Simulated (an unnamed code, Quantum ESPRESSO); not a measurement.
# AlAs (F-43m): Raman and infrared activity, part 2 of 3

Aim: Raman and infrared lines of AlAs (F-43m).

Quantum ESPRESSO 8.0 development, patched; DFT LDA, scalar-relativistic, plane waves, PseudoDojo norm-conserving pseudopotentials.

So far. Step 2 (A first look): A gap of 1.3 eV opens on this mesh, so the crystal is taken as an insulator; the start stands at -1.5 GPa. Step 4 (Ground state): The cell stands at -0.12 GPa, close enough for phonons. The relaxed cell has a = 5.624 Å (conventional setting).

## Step 5: Zone-centre response

At q = 0 one unit cell holds all displacements; symmetry groups them into irreducible representations that are solved one by one. The response to a field gives ε∞ and the Born charges, which polar modes need. Third-order response adds the Raman tensors.

Input file ph.in:

```
phonons
 &inputph
    prefix='x',
    outdir='./tmp',
    fildyn='g.dyn',
    tr2_ph=1.0d-18,
    epsil=.true.,
    lraman=.true.,
    elop=.true.,
 /
0.000000000000 0.000000000000 0.000000000000
```

The run is started by

```sh
$ OMP_NUM_THREADS=1 mpirun -n 4 ph.x -nk 4 -in ph.in > ph.out
```

Log:

```text
[banners, grids, parts of the stress and lines that vanish by symmetry left out]
[banner, memory and clock lines left out]
Program PHONON v.8.0dev

     Dynamical matrices for q-points given in input
     (   1q-points):
       N         xq(1)         xq(2)         xq(3)
       1   0.000000000   0.000000000   0.000000000

     ./tmp/x.save/

     IMPORTANT: XC functional enforced from input :
     Exchange-correlation= PW
                           (   1   4   0   0   0   0   0)
     Any further DFT definition will be discarded
     Please, verify this is what you really want

     G-vector sticks info

     Reading collected, re-writing distributed wavefunctions in ./tmp/

     Number and degeneracy of irreps per q-point
       N         xq(1)         xq(2)         xq(3)   N irreps
       1   0.000000000   0.000000000   0.000000000       2
        3   3

     Calculation of q =    0.0000000   0.0000000   0.0000000

     phonons

     bravais-lattice index     =            0
     lattice parameter (alat)  =       7.5151  a.u.
     unit-cell volume          =     300.1178 (a.u.)^3
     number of atoms/cell      =            2
     number of atomic types    =            2
     kinetic-energy cut-off    =      80.0000  Ry
     charge density cut-off    =     320.0000  Ry
     convergence threshold     =      1.0E-18
     beta                      =       0.7000
     number of iterations used =            4
     Exchange-correlation= PW
                           (   1   4   0   0   0   0   0)

     celldm(1)=    7.51511  celldm(2)=    0.00000  celldm(3)=    0.00000
     celldm(4)=    0.00000  celldm(5)=    0.00000  celldm(6)=    0.00000

     crystal axes: (cart. coord. in units of alat)
               a(1) = ( -0.7071  0.0000  0.7071 )
               a(2) = (  0.0000  0.7071  0.7071 )
               a(3) = ( -0.7071  0.7071  0.0000 )

     reciprocal axes: (cart. coord. in units 2 pi/alat)
               b(1) = ( -0.7071 -0.7071  0.7071 )
               b(2) = (  0.7071  0.7071  0.7071 )
               b(3) = ( -0.7071  0.7071 -0.7071 )

     Atoms inside the unit cell:

     Cartesian axes

     site n.  atom      mass           positions (alat units)
        1  Al     26.9815   tau(    1) = (    0.00000    0.00000    0.00000  )
        2  As     74.9216   tau(    2) = (   -0.35355    0.35355    0.35355  )

     Computing dynamical matrix for
                    q = (   0.0000000   0.0000000   0.0000000 )

     25 Sym.Ops. (with q -> -q+G )

     G cutoff =  457.7848  (  29003 G-vectors)     FFT grid: ( 45, 45, 45)
     number of k points=    29
                       cart. coord. in units 2pi/alat
        k(    1) = (   0.0000000   0.0000000   0.0000000), wk =   0.0039062
        k(    2) = (  -0.0883883   0.0883883  -0.0883883), wk =   0.0312500
        k(    3) = (  -0.1767767   0.1767767  -0.1767767), wk =   0.0312500
        [... further k-points left out ...]

     PseudoPot. # 1 for Al read from file:
     ./pseudo/Al.upf
     Pseudo is Norm-conserving + core correction, Zval =  3.0

     PseudoPot. # 2 for As read from file:
     ./pseudo/As.upf
     Pseudo is Norm-conserving + core correction, Zval = 15.0

     Mode symmetry, T_d (-43m)  point group:

     Electric field:
     Dielectric constant
     Born effective charges as d Force / d E
     Raman tensor
     Electro-optic tensor

     Atomic displacements:
     There are    2 irreducible representations

     Representation     1      3 modes -  To be done

     Representation     2      3 modes -  To be done

     Alpha used in Ewald sum =   2.8000

     Electric Fields Calculation

     The passes end when |ddv_scf|^2 is under  6.1E-20 (on this mesh; tr2_ph alone asks  1.0E-18)

      iter #   1   av.it.:   8.2
      thresh= 1.000E-02 alpha_mix =  0.700 |ddv_scf|^2 =  2.033E-07

      [... iterations left out ...]
      iter #   8   av.it.:  15.5
      thresh= 1.874E-10 alpha_mix =  0.700 |ddv_scf|^2 =  4.422E-20

     End of electric fields calculation

          Dielectric constant in cartesian axis

          (       9.946334630       0.000000000       0.000000000 )
          (       0.000000000       9.946334630       0.000000000 )
          (       0.000000000       0.000000000       9.946334630 )

          Effective charges (d Force / dE) in cartesian axis without acoustic sum rule applied (asr)

           atom    1  Al    Mean Z*:        2.11482
      Ex  (        2.11482        0.00000        0.00000 )
      Ey  (        0.00000        2.11482       -0.00000 )
      Ez  (        0.00000       -0.00000        2.11482 )
           atom    2  As    Mean Z*:       -2.19853
      Ex  (       -2.19853        0.00000        0.00000 )
      Ey  (        0.00000       -2.19853       -0.00000 )
      Ez  (        0.00000       -0.00000       -2.19853 )

          Effective charges Sum: Mean:       -0.08371
             -0.08371        0.00000        0.00000
              0.00000       -0.08371       -0.00000
              0.00000       -0.00000       -0.08371

          Effective charges (d Force / dE) in cartesian axis with asr applied:
           atom    1  Al    Mean Z*:        2.15667
      E*x (        2.15667       -0.00000       -0.00000 )
      E*y (       -0.00000        2.15667        0.00000 )
      E*z (       -0.00000       -0.00000        2.15667 )
           atom    2  As    Mean Z*:       -2.15667
      E*x (       -2.15667        0.00000        0.00000 )
      E*y (        0.00000       -2.15667       -0.00000 )
      E*z (        0.00000        0.00000       -2.15667 )

     Calling punch_plot_e
     Writing on file  drho

     Computing Pc [DH,Drho] |psi>

     Derivative coefficient:  0.001000    Threshold: 1.00E-12
     Message from routine dhdrhopsi:
     some bands at k + dk did not converge to eth_ns: the Raman tensors may be inaccurate, compare with a run at another eth_ns or dek
     Non-scf  u_k: avg # of iterations = 17.0
     Non-scf Du_k: avg # of iterations = 36.0

          Dielectric constant from finite-differences

          (       9.945808883      -0.000000000      -0.000000000 )
          (      -0.000000000       9.945808883       0.000000000 )
          (      -0.000000000       0.000000000       9.945808883 )

              Electro-optic tensor is defined as
            the derivative of the dielectric tensor
              with respect to one electric field
                 units are Rydberg a.u.

            to obtain the static chi^2 multiply by 1/2

            to convert to pm/Volt multiply per 2.7502

          Electro-optic tensor in cartesian axis:

          (       0.000000000      -0.000000000       0.000000000 )
          (      -0.000000000      -0.000000000     -57.448754092 )
          (       0.000000000     -57.448754092       0.000000000 )

          (       0.000000000      -0.000000000     -57.448754092 )
          (      -0.000000000      -0.000000000       0.000000000 )
          (     -57.448754092       0.000000000      -0.000000000 )

          (       0.000000000     -57.448754092       0.000000000 )
          (     -57.448754092      -0.000000000      -0.000000000 )
          (       0.000000000       0.000000000       0.000000000 )

          Electro-optic tensor: contribution #   1

          (      -0.000000000      -0.000000000      -0.000000000 )
          (      -0.000000000      -0.000000000     -57.257659731 )
          (      -0.000000000     -57.257659731       0.000000000 )

          (      -0.000000000      -0.000000000     -57.257659731 )
          (      -0.000000000      -0.000000000       0.000000000 )
          (     -57.257659731       0.000000000      -0.000000000 )

          (      -0.000000000     -57.257659731      -0.000000000 )
          (     -57.257659731       0.000000000      -0.000000000 )
          (      -0.000000000      -0.000000000      -0.000000000 )

          Electro-optic tensor: contribution #   2

          (       0.000000000       0.000000000      -0.000000000 )
          (       0.000000000       0.000000000      -0.191094361 )
          (       0.000000000      -0.191094361      -0.000000000 )

          (       0.000000000      -0.000000000      -0.191094361 )
          (       0.000000000      -0.000000000       0.000000000 )
          (      -0.191094361      -0.000000000      -0.000000000 )

          (      -0.000000000      -0.191094361       0.000000000 )
          (      -0.191094361       0.000000000       0.000000000 )
          (      -0.000000000      -0.000000000       0.000000000 )

     Computing Second order response

      iter #   1   av.it.:  12.8
      thresh= 1.000E-02 alpha_mix =  0.700 |ddv_scf|^2 =  2.070E-06

      [... iterations left out ...]
      iter #  11   av.it.:  16.7
      thresh= 2.052E-11 alpha_mix =  0.700 |ddv_scf|^2 =  3.936E-21

          Raman tensor (au^-1) in cartesian axis

           atom      1
          (       0.000000000       0.000000000       0.000000000 )
          (       0.000000000       0.000000000       1.291097400 )
          (       0.000000000       1.291097400       0.000000000 )

          (       0.000000000       0.000000000       1.291097400 )
          (       0.000000000       0.000000000       0.000000000 )
          (       1.291097400       0.000000000      -0.000000000 )

          (       0.000000000       1.291097400       0.000000000 )
          (       1.291097400      -0.000000000      -0.000000000 )
          (       0.000000000      -0.000000000       0.000000000 )

           atom      2
          (       0.000000000      -0.000000000      -0.000000000 )
          (      -0.000000000       0.000000000      -1.295997034 )
          (       0.000000000      -1.295997034       0.000000000 )

          (       0.000000000       0.000000000      -1.295997034 )
          (       0.000000000       0.000000000      -0.000000000 )
          (      -1.295997034       0.000000000       0.000000000 )

          (       0.000000000      -1.295997034      -0.000000000 )
          (      -1.295997034      -0.000000000      -0.000000000 )
          (      -0.000000000      -0.000000000      -0.000000000 )

     Raman tensor (A^2)

     atom #    1    pol.  1
      0.506186079173E-14      0.570433757067E-14      0.172062681719E-14
      0.310560003492E-14      0.172062681719E-14      0.863461845714E+01
      0.209187503658E-14      0.863461845714E+01      0.134937859780E-14
     atom #    1    pol.  2
      0.148129895139E-15      0.594366543646E-15      0.863461845714E+01
      0.282185586000E-14      0.890626333925E-15      0.282185586000E-14
[...]
atom #    1    pol.  3
[...]
atom #    2    pol.  1
[...]
atom #    2    pol.  2
[...]
atom #    2    pol.  3
[...]
-0.286106552343E-14     -0.108920231708E-15     -0.286106552343E-14

     Representation #   1 modes #   1   2   3

     Self-consistent Calculation

     The passes end when |ddv_scf|^2 is under  6.1E-20 (on this mesh; tr2_ph alone asks  1.0E-18)

      iter #   1   av.it.:  10.9
      thresh= 1.000E-02 alpha_mix =  0.700 |ddv_scf|^2 =  4.339E-06

      [... iterations left out ...]
      iter #   9   av.it.:  15.3
      thresh= 9.924E-11 alpha_mix =  0.700 |ddv_scf|^2 =  1.642E-20

     End of self-consistent calculation

     Convergence has been achieved

     Representation #   2 modes #   4   5   6

     Self-consistent Calculation

     The passes end when |ddv_scf|^2 is under  6.1E-20 (on this mesh; tr2_ph alone asks  1.0E-18)

      iter #   1   av.it.:   5.1
      thresh= 1.000E-02 alpha_mix =  0.700 |ddv_scf|^2 =  1.698E-09

      [... iterations left out ...]
      iter #   8   av.it.:  14.9
      thresh= 7.683E-11 alpha_mix =  0.700 |ddv_scf|^2 =  5.621E-21

     End of self-consistent calculation

     Convergence has been achieved

     Number of q in the star =    1
     List of q in the star:
          1   0.000000000   0.000000000   0.000000000

          Dielectric constant in cartesian axis

          (       9.946334630       0.000000000       0.000000000 )
          (       0.000000000       9.946334630       0.000000000 )
          (       0.000000000       0.000000000       9.946334630 )

          Effective charges (d Force / dE) in cartesian axis without acoustic sum rule applied (asr)

           atom    1  Al    Mean Z*:        2.11482
      Ex  (        2.11482        0.00000        0.00000 )
      Ey  (        0.00000        2.11482       -0.00000 )
      Ez  (        0.00000       -0.00000        2.11482 )
           atom    2  As    Mean Z*:       -2.19853
      Ex  (       -2.19853        0.00000        0.00000 )
      Ey  (        0.00000       -2.19853       -0.00000 )
      Ez  (        0.00000       -0.00000       -2.19853 )

          Effective charges Sum: Mean:       -0.08371
             -0.08371        0.00000        0.00000
              0.00000       -0.08371       -0.00000
              0.00000       -0.00000       -0.08371

          Effective charges (d Force / dE) in cartesian axis with asr applied:
           atom    1  Al    Mean Z*:        2.15667
      E*x (        2.15667       -0.00000       -0.00000 )
      E*y (       -0.00000        2.15667        0.00000 )
      E*z (       -0.00000       -0.00000        2.15667 )
           atom    2  As    Mean Z*:       -2.15667
      E*x (       -2.15667        0.00000        0.00000 )
      E*y (        0.00000       -2.15667       -0.00000 )
      E*z (        0.00000        0.00000       -2.15667 )

     Diagonalizing the dynamical matrix

     q = (    0.000000000   0.000000000   0.000000000 )

 **************************************************************************
     freq (    1) =      -0.071772 [THz] =      -2.394063 [cm-1]
     freq (    2) =      -0.071772 [THz] =      -2.394063 [cm-1]
     freq (    3) =      -0.071772 [THz] =      -2.394063 [cm-1]
     freq (    4) =      10.761242 [THz] =     358.956382 [cm-1]
     freq (    5) =      10.761242 [THz] =     358.956382 [cm-1]
     freq (    6) =      10.761242 [THz] =     358.956382 [cm-1]
 **************************************************************************

     Mode symmetry, T_d (-43m)  point group:

     freq (   1-   3) =         -2.4  [cm-1]   --> T_2  G_15 P_4   I+R
     freq (   4-   6) =        359.0  [cm-1]   --> T_2  G_15 P_4   I+R
```

Read from the output:

```yaml
miss_of_the_charge_sum_rule: 0.08371 e
largest_acoustic_frequency_at_the_zone_centre_before_the_sum_rule: -2.39 cm⁻¹
highest_optical_zone_centre_mode_no_lo_to_term: 359.0 cm⁻¹
lowest_optical_zone_centre_mode: 359.0 cm⁻¹
mean_high_frequency_dielectric_constant: 9.946
largest_born_charge_in_size_third_of_the_trace: 2.199 e
```

Born charge (rows field, columns displacement), before the sum rule (e), principal values of the symmetric part by kind of site:

```
atom  atoms with these values    low  middle   high   mean
 Al1                        1   2.11    2.11   2.11   2.11
 As2                        1  -2.20   -2.20  -2.20  -2.20
```

In full for Al1:

```
2.11 0.00 0.00
0.00 2.11 0.00
0.00 0.00 2.11
```

High-frequency dielectric tensor:

```
9.95 0.00 0.00
0.00 9.95 0.00
0.00 0.00 9.95
```

The acoustic modes at Γ come out as far as 2.4 cm⁻¹ from zero, where they should vanish, a small numerical error; the Born charges miss their sum rule by 0.084 e, too much: mesh or cutoff is short for the field response.

## Step 6: Zone-centre analysis

A rigid shift of the crystal must cost nothing, but grids and finite bases break this; the acoustic sum rule is imposed before the matrix is diagonalised again. With Born charges the intensities follow, and the static dielectric tensor.

Input file dynmat.in:

```
 &input
    fildyn='g.dyn',
    asr='simple',
    fileig='dynmat.eig',
    lperm=.true.,
 /
```

The run is started by

```sh
$ dynmat.x -in dynmat.in > dynmat.out
```

Log:

```text
[banner, memory and clock lines left out]
Program DYNMAT v.8.0dev

     Reading Dynamical Matrix from file g.dyn
     ...Force constants read
     ...epsilon and Z* read
     ...Raman cross sections read
     A direction for q was not specified:TO-LO splitting will be absent

     Polarizability (A^3 units)
     multiply by 0.251123 for Clausius-Mossotti correction (not under assume_isolated = 'mt')
        31.661422    0.000000    0.000000
         0.000000   31.661422    0.000000
         0.000000    0.000000   31.661422

     IR activities are in (D/A)^2/amu units
     Raman activities are in A^4/amu units
     multiply Raman by 0.003977 for Clausius-Mossotti correction (not under assume_isolated = 'mt')

# mode   [cm-1]    [THz]      IR          Raman   depol.fact
    1     -0.00   -0.0000    0.0000         0.0002    0.7500
    2      0.00    0.0000    0.0000         0.0002    0.7500
    3      0.00    0.0000    0.0000         0.0002    0.7500
    4    358.96   10.7613    5.4094        79.0846    0.7500
    5    358.96   10.7613    5.4094        79.0846    0.7500
    6    358.96   10.7613    5.4094        79.0846    0.7500

Electronic dielectric permittivity tensor (relative, adimensional)
         9.946335    0.000000    0.000000
         0.000000    9.946335    0.000000
         0.000000    0.000000    9.946335

 ... with zone-center polar mode contributions
        11.959686   -0.000000    0.000000
        -0.000000   11.959686    0.000000
         0.000000    0.000000   11.959686
```

Numbers from this step:

```
mean static dielectric constant : 11.96
```

Unit eigenvectors of the mass-weighted matrix after the sum rule; no LO-TO term. The modes at Γ (shares of kinetic energy by element, %):

```
mode  frequency (cm⁻¹)  symmetry  Al %  As %
   1               0.0  acoustic    26    74
   2               0.0  acoustic    26    74
   3               0.0  acoustic    26    74
   4             359.0        T2    74    26
   5             359.0        T2    74    26
   6             359.0        T2    74    26
```

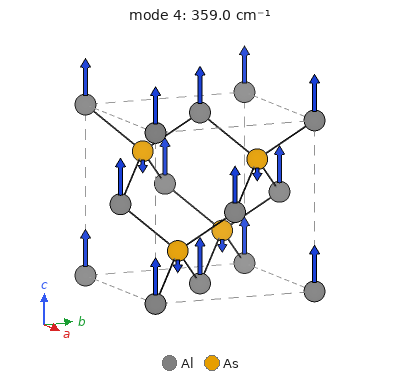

Displacement patterns of mode 4 at Γ; arrows are exaggerated. Bonds to atoms that aren't drawn are left out. Some periodic images of atoms are drawn too.

Degenerate modes summed, no LO-TO term. Infrared lines, with heights relative to the strongest:

```
position (cm⁻¹)  lines merged  label  IR intensity, relative
            359             3     T2                     100
```

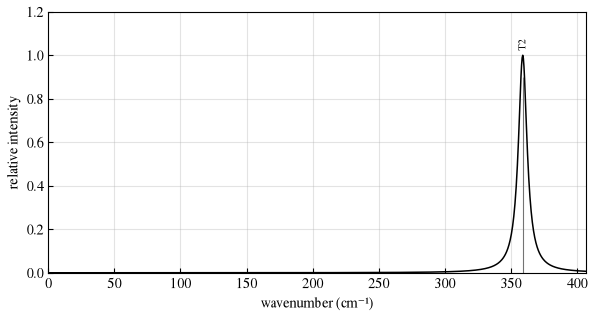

The infrared spectrum, broadened with Lorentzians of width 8 cm⁻¹; bars mark the lines.

Degenerate modes summed. Lines of the Raman spectrum (strongest = 100):

```
position (cm⁻¹)  lines merged  label  Raman activity, relative
            359             3     T2                       100
```

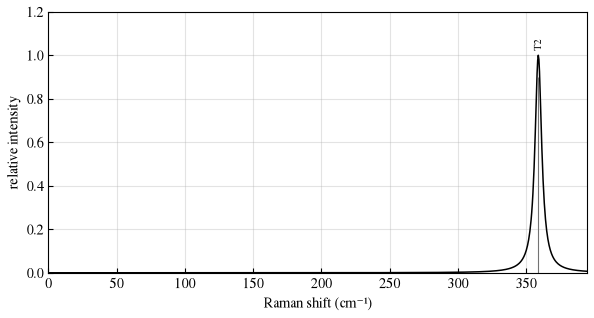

The Raman spectrum, broadened with Lorentzians of width 6 cm⁻¹; bars mark the lines.

Static dielectric tensor (ions relaxed, fixed cell):

```
11.96  0.00  0.00
 0.00 11.96  0.00
 0.00  0.00 11.96
```

The rule moves no optical mode by more than 0.1 cm⁻¹.

(Part 2 of 3 ends here.)

[Host names and launcher messages were left out of these logs when they were recorded.]

[Logs are printed without paths, hosts, clocks, repeated set-up lines and the standing remarks that a program may print on its own settings, such as how far it seeks lower states.]

[Hosts, paths, dates, database ids (printed as entryN), source tags and the programs' standing remarks are cut or masked in the printed files.]
